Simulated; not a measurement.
# Dielectric function of BaTiO₃

BaTiO₃, cubic, space group Pm3̄m (No. 221); a = 4.006 Å. The response was computed with PBE, from independent transitions between the bands, on a mesh of 6 × 6 × 6 k-points, with Gaussian lines of 0.17 eV full width.

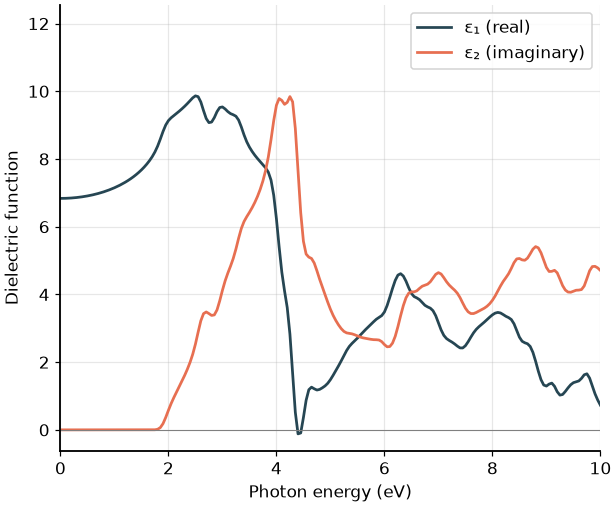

## Read from the plot

1. What refractive index does the plot give for light well below the gap?
2. At which photon energy is ε₂ largest?

## Answers

1. √6.84 = 2.62.
2. At 4.2 eV.

Weak waves in the curves can still stem from the k-mesh. Excitons are missing, so measured absorption is stronger near its onset. Local fields are left out too. Since PBE tends to underestimate gaps, a measured spectrum probably starts at higher energy, and what the run absorbs below the true gap is an error of the functional. As a pure bulk crystal this form is stable only at raised temperature.

Run time: 14 s on 4 threads of Intel Xeon Platinum 8259CL at 2.50GHz (Skylake/Cascade Lake), shared host (SCF and optical response, PBE, BaTiO3, 5 atoms, k-mesh 6×6×6, cutoff 420 eV, dense mesh 6×6×6).
